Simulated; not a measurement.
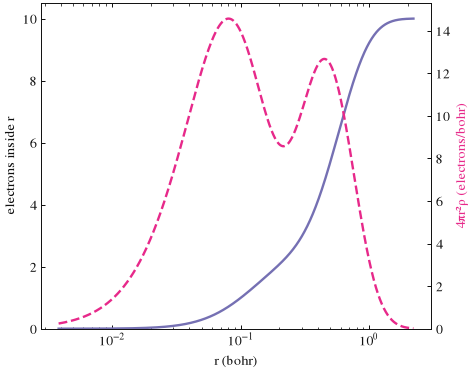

The Al³⁺ ion; electrons: [Ne]. Computed with the in-house radial solver: scalar-relativistic Kohn-Sham, HCTH/407, spin-polarised, spherical densities, finite nucleus.

The plot shows the number of electrons inside radius r (solid) and the radial density 4πr²ρ (dashed).

**Read the plot.**

The count levels off at 10 electrons. Half of them lie within 0.469 bohr, 90 % within 0.940 bohr and 99 % within 1.48 bohr. The radial density has a minimum at 0.215 bohr, where the count stands at 2.2; this parts the shells that the density resolves.

Timing: the run behind this took 0.19 s on one thread (processor not recorded).
